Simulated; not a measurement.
# Relaxation around F on the O site in SnO₂

F on the O site in SnO₂, a crystal with space group Pnnm: charge state +1, in a supercell of 48 atoms. The atoms were relaxed with PBEsol.

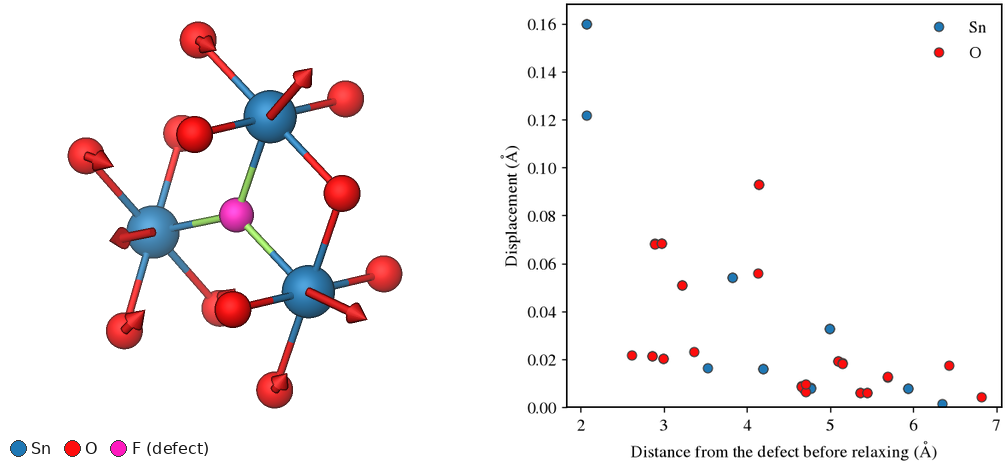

Left: the surroundings of the defect before relaxing, with arrows 9 times as long as the displacements. Right: how far each other atom moves.

The nearest neighbours of the F atom are three Sn. Their distance from it grows from 2.07 to 2.21 Å on average. F itself leaves the site's centre by 0.10 Å. The largest displacement of another atom is 0.16 Å; beyond 3.4 Å, half the shortest distance between a defect and its periodic image, no atom moves by more than 0.10 Å.

Measured cost: 72 s on 2 threads of Arm Neoverse V2, shared host (relaxation of atoms, PBEsol, Sn16O31F, 48 atoms, charge +1, k-mesh 1×1×1, cutoff 420 eV).
